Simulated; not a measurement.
# Li₄MoO₅: filled and empty states in two spectra

Li₄MoO₅ (space group P1̄, No. 2), with a = 5.064 Å, b = 5.119 Å, c = 7.727 Å, α = 108.6°, β = 101.7° and γ = 101.5°. Computed with LDA (a plane-wave cutoff of 420 eV and 6 × 6 × 4 k-points); the density of states was taken on 8 × 8 × 6 k-points. Each shell's density of states is weighted with its atomic cross section and its angular factor (unpolarised light, analyser at 90°) and broadened (Gaussian of 0.35 eV, Lorentzian of 0.1 eV). The inverse spectrum is the broadened density of empty states without matrix elements.

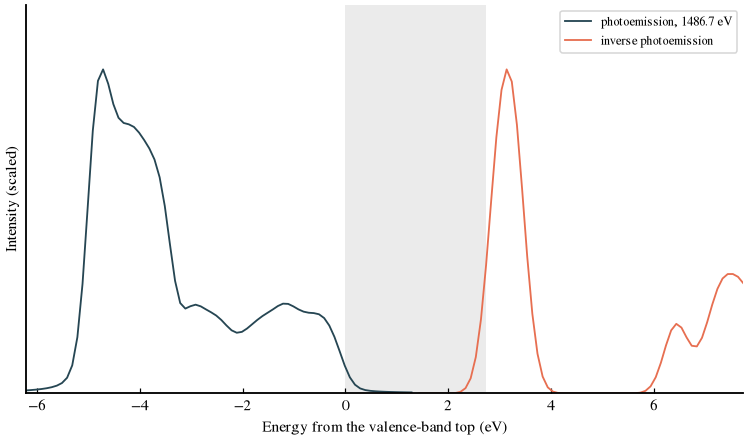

The levels leave a gap of 2.7 eV (shaded). Read at a tenth of each curve's maximum in the plot, the two spectra stand 2.6 eV apart: broadening carries the inverse edge 0.2 eV into the gap. By the density of states the highest filled states are nearly all O 2p (96 %); the lowest empty ones are a mix of Mo 4d (58 %) and O 2p (36 %). Weighted with their cross sections, the filled states in the plot are mostly Mo 4d (61 %) with O 2p (28 %).

LDA as a rule gives too small a gap.

Cost of the run (SCF, states at listed k-points, bands and DOS, LDA, spin-polarised, Li4MoO5, 20 atoms, k-mesh 6×6×4, cutoff 420 eV, dense mesh 8×8×6): 4.3 min of wall time on 4 threads of Intel Xeon Platinum 8488C (Sapphire Rapids), shared host.
